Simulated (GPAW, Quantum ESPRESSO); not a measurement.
The Cl K edge of atom 2 in RbCl (Pm-3m), with 8 Rb at 3.24 Å (cubic, site symmetry m-3m), was computed in 2 ways: full core hole (charged cell) and no core hole. Program and functional: Quantum ESPRESSO XSpectra, LDA, Lorentzian half width 0.32 eV up to 4 eV, rising linearly to 2.5 eV at 25 eV; cells of 2 and 8 atoms (the run without a hole in the smaller).

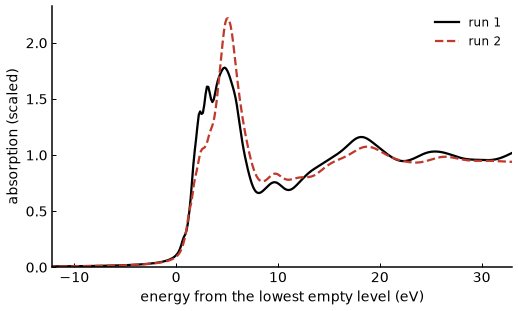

Each run is counted from its own lowest empty level or Fermi level and scaled to a mean of 1 over its first 20 eV. (XSpectra's own axis starts at xe0, in the gap; it has been shifted.)

Q: Which run is which?

Run 1: full core hole (charged cell) (area from −2 to 6 eV 7.3, main maxima 3.0 eV (1.61), 4.8 eV (1.78), 9.7 eV (0.76) and 18.2 eV (1.16)). Run 2: no core hole (area from −2 to 6 eV 7.1, main maxima 5.1 eV (2.22), 9.8 eV (0.83) and 18.7 eV (1.07)). With each curve scaled to its own mean, the area from −2 to 6 eV with the hole is 7.3 against 7.1, and the centre of weight from −1 to 20 eV moves by +0.1 eV (first and strongest maxima below 20 eV: 5.1 eV (2.22), 9.8 eV (0.83) and 18.7 eV (1.07) without the hole, 3.0 eV (1.61), 4.8 eV (1.78) and 18.2 eV (1.16) with it); the shape changes all the same, by 16 % r.m.s.

Measured cost of this study's runs, whether or not they are used above (LDA, RbCl, cutoff 51 Ry), on shared hosts:

| program | run | atoms | k-mesh | core hole | hardware | wall time |
| --- | --- | --- | --- | --- | --- | --- |
| Quantum ESPRESSO's pw.x | SCF | 2 | 7×7×7 | – | 4 MPI ranks of Arm Neoverse V2 | 2.9 s |
| Quantum ESPRESSO's xspectra.x | a stored spectrum broadened anew | 2 | 6×6×6 | – | 1 thread of Arm Neoverse V2 | 2 s |
| Quantum ESPRESSO's pw.x | SCF | 8 | 4×4×4 | FCH | 4 MPI ranks of Arm Neoverse V2 | 15 s |
| Quantum ESPRESSO's xspectra.x | a stored spectrum broadened anew | 8 | 4×4×4 | FCH | 1 thread of Arm Neoverse V2 | 1.1 s |

Each time is that of one step. Some steps read the files of earlier runs, which need not all be listed here.

[Hosts, paths, dates, database ids (printed as entryN), source tags and the programs' standing remarks are cut or masked in the printed files.]

[Lists of maxima count a maximum above −3 eV only where it reaches 4 % of the highest in the window and stands out from its surroundings by 2 % of it (1.5 % where it reaches 55 %); shoulders and weaker maxima are passed over, and of the rest the first, up to two pre-edge ones and the few strongest are named.]

[This study's Quantum ESPRESSO runs used version 7.5.]
